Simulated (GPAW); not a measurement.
Consider BaF2 (Frankdicksonite, Fm-3m).

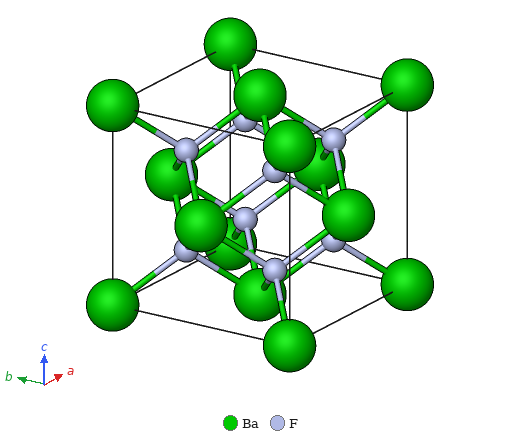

The structure (barium green, fluorine light blue). Some periodic images of atoms are drawn too.

```xyz
3
Lattice="0.0000 3.1000 3.1000 3.1000 0.0000 3.1000 3.1000 3.1000 0.0000" Properties=species:S:1:pos:R:3 pbc="T T T"
Ba    0.0000    0.0000    0.0000
F     4.6501    4.6501    4.6501
F     1.5500    1.5500    1.5500
```

Absorber: atom 2, with 4 Ba at 2.68 Å (tetrahedral, site symmetry -43m). Method: GPAW, LDA, full core hole (charged cell), 12-atom cell with 6.2 Å between holes, 4×4×4 k points, dipole transitions, Gaussian full width 0.9 eV up to 4 eV, rising linearly to 3.5 eV at 25 eV.

**Question.** What does the F K edge look like?

Main maxima up to 24 eV above the zero (height): 1.3 eV (1.84), 4.7 eV (2.77), 7.7 eV (1.06), 10.5 eV (0.81) and 18.2 eV (1.24). A K edge sees empty p states on the absorber. The total-energy difference plus the lowest empty eigenvalue puts the zero at 690.04 eV. One term is added: -9.89 eV, since the hole is spin-paired here and a spin-polarised one costs that much less in the free atom (computed apart). The photon energy is then 680.15 eV. The functional and the charged cell's background leave an error in such absolute values: in the free atom LDA prices this hole 4.7 eV below PBE (computed apart), and PBE is itself good to a few eV.

The F K spectrum (energy from the lowest empty level; intensity scaled to a mean of 1 over the first 20 eV):

```tsv
E (eV)	intensity
-2.0	0.00
-0.5	0.00
1.0	1.61
2.5	0.79
4.0	1.60
5.5	0.87
7.0	0.73
8.5	0.71
10.0	0.76
11.5	0.68
13.0	0.69
14.5	1.01
16.0	1.01
17.5	1.17
19.0	1.13
20.5	0.69
22.0	0.63
23.5	0.93
25.0	1.14
26.5	1.01
28.0	1.01
29.5	1.21
31.0	1.11
```

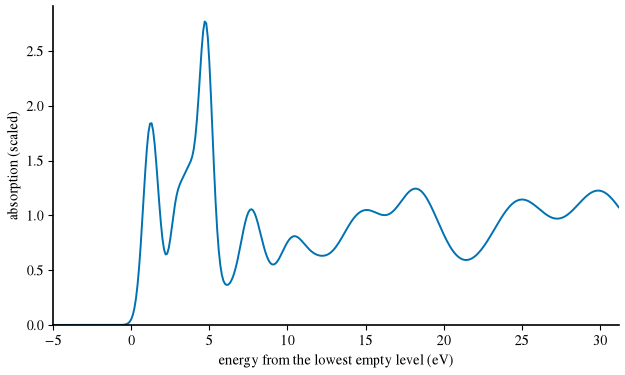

The F K edge.

The holes are only 6.2 Å apart, so the shape is probably not converged with cell size; no larger cell was run here. The mesh is coarse (0.25 Å⁻¹ between points), so small maxima may be mesh ripples. Lifetime broadening is put in by hand, and intensities beyond about 20 eV depend on it and on the partial waves. The structure is a published determination, not relaxed.

Wall times of the underlying runs (GPAW, LDA, BaF2, cutoff 500 eV), all on 4 MPI ranks of Arm Neoverse V1, shared host:

| run | atoms | k-mesh | spectrum's k-mesh | empty bands | core hole | wall time |
| --- | --- | --- | --- | --- | --- | --- |
| SCF | 3 | 7×7×7 | – | – | – | 6.3 s |
| core-level spectrum | 12 | 3×3×3 | 4×4×4 | 144 | FCH | 92 s |

[Banner, clock and machine lines of the logs are left out without a mark of their own.]

[Logs are printed without paths, hosts, clocks, repeated set-up lines and the standing remarks that a program may print on its own settings, such as how far it seeks lower states.]

[Hosts, paths, dates, database ids (printed as entryN), source tags and the programs' standing remarks are cut or masked in the printed files.]

[Lists of maxima count a maximum above −3 eV only where it reaches 4 % of the highest in the window and stands out from its surroundings by 2 % of it (1.5 % where it reaches 55 %); shoulders and weaker maxima are passed over, and of the rest the first, up to two pre-edge ones and the few strongest are named.]

[This study's Quantum ESPRESSO runs used version 7.5.]
